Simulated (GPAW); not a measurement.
# What local fields do to AlP

AlP, cubic, space group F4̄3m (No. 216), with a = 5.463 Å. The response was computed with LDA in GPAW, with local fields in the random-phase approximation (RPA), on a mesh of 16 × 16 × 16 k-points, with Lorentzian lines of 0.20 eV full width, widened afterwards by a Gaussian of 0.30 eV to dampen the ripples of the k-mesh.

An outer field makes the electrons answer unevenly within the cell, and that unevenness acts back on them. Leaving it out gives the dashed curve.

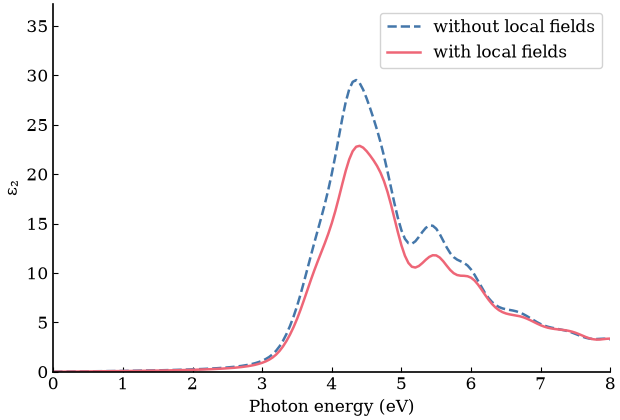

Local fields take the electrons' dielectric constant ε∞ from 9.04 to 7.88, a change of −12.9 %. Over the range shown they shrink the area under ε₂ by 16 %. The tallest peak of ε₂ stays near 4.4 eV while its height goes from 29.5 to 22.9.

Small bumps, above all near the onset, can be left over from the k-mesh. Excitons are missing, so measured absorption is stronger near its onset. The smallest gap of all, 1.45 eV on the mesh, is indirect; the weak absorption that sets in there needs phonons and is missing here. LDA as a rule gives too small gaps, so direct absorption probably starts at a higher energy in the real crystal.

Measured cost of this study's runs, whether or not they are used above (GPAW, LDA, AlP, 2 atoms, cutoff 250 eV), all on 1 thread of Arm Neoverse V1, shared host:

| run | k-mesh | local-field cutoff | wall time |
| --- | --- | --- | --- |
| SCF | 7×7×7 | – | 2.3 s |
| states at fixed density | 16×16×16 | – | 32 s |
| dielectric function | 16×16×16 | 60 eV | 6 s |

Each time is that of one step. Some steps read the files of earlier runs, which need not all be listed here.
